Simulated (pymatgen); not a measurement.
# Diffraction lines of BaTiO₃

BaTiO₃ is orthorhombic, space group Amm2 (No. 38). The X-ray powder pattern was calculated from the crystal structure from 0° to 30° for Mo Kα radiation (0.7107 Å) (kinematic theory, neutral, spherical atoms, B factors of 0.8 to 1.9 Å²). Lines under 0.5 % of the strongest are left out.

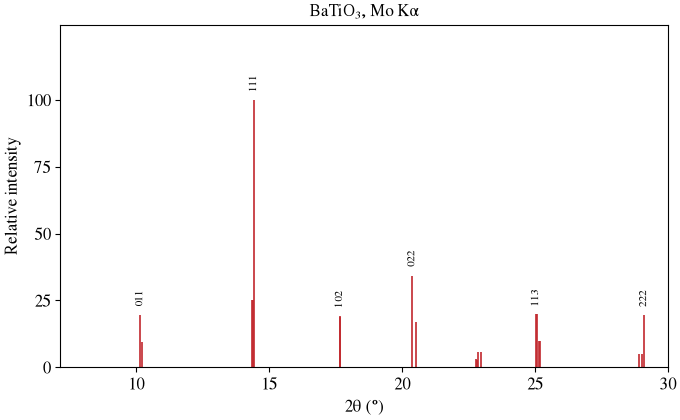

**What d belongs to the highest line, at 2θ = 14.43°?** d = λ / (2 sin θ) = 0.7107 / (2 × sin 7.215°) = 2.829 Å; the planes are (111).

**Where would the line at 20.38° stand with Cr Kα radiation (2.291 Å)?** The spacing stays at 2.009 Å, so sin θ = 2.291 / (2 × 2.009) = 0.5702 and 2θ = 69.5°.

Cost of the run (pymatgen, X-ray powder pattern, BaTiO3): 2.4 s of wall time on 1 thread of Arm Neoverse N1, shared host.
